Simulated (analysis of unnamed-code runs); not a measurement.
# Levels of As_Se(1) in a monolayer of As₂Se₃

As on a Se site (As_Se(1)) in a single layer of As₂Se₃, cut from the P2₁/c crystal, in a cell of 30 atoms before the defect (PBE). Dots mark filled levels, one electron each. The number in brackets tells inequivalent sites apart, in the order of the run's input.

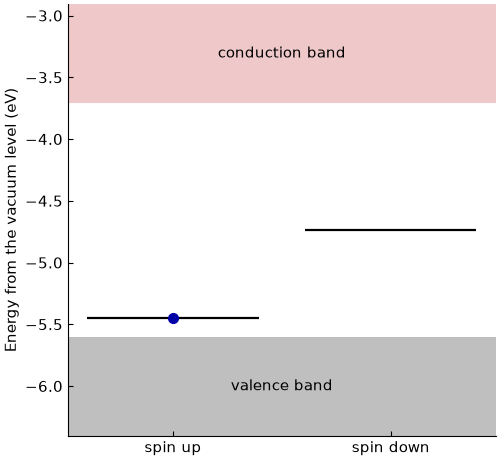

The host's gap runs from 5.60 to 3.71 eV below the vacuum, so it is 1.89 eV wide. PBE makes the gap too small as a rule. More than 0.15 eV from its edges the defect has one filled level, 0.15 eV (spin up) above the valence edge, and one empty one, 0.86 eV (spin down) above the valence edge. With a total moment of 1 μB the two spins have different levels. The neutral defect costs 1.02 eV under As-rich and 1.49 eV under Se-rich conditions. Only a total moment of 1 μB was run, so a state with another moment may lie lower. Two more levels (two filled) lie closer to the band edges and are left out, since in such a cell they can't be told from the host's. The layer was cut from the bulk crystal; whether it can stand alone isn't tested. These are one-particle levels of the neutral defect at the zone centre; they show where charge could go, not at which Fermi level the charge changes.

Values given without a source come from calculations.

Measured cost of this study's runs, whether or not they are used above (cutoff 420 eV), all on 4 threads of Arm Neoverse V2, shared host:

| run | level | formula | atoms | charge | k-mesh | wall time |
| --- | --- | --- | --- | --- | --- | --- |
| cell relaxation | PBE | As2Se3 | 10 | 0 | 7×3×1 | 5.1 min |
| SCF | PBE | As2Se3 | 30 | 0 | 1×1×1 | 12 s |
| relaxation of atoms | PBE | As2Se3 | 30 | 0 | 1×1×1 | 49 s |
| SCF and bands | PBE | As2Se3 | 10 | 0 | 3×1×1 | 6.2 min |
| relaxation of atoms | PBE, spin-polarised | As13Se17 | 30 | 0 | 1×1×1 | 3.1 min |
| relaxation of atoms | PBE | As13Se17 | 30 | +1 | 1×1×1 | 2.8 min |
| SCF and DOS | PBE, spin-polarised | As13Se17 | 30 | 0 | 1×1×1 | 2.6 min |
| SCF | PBE | As13Se17 | 30 | +1 | 1×1×1 | 57 s |
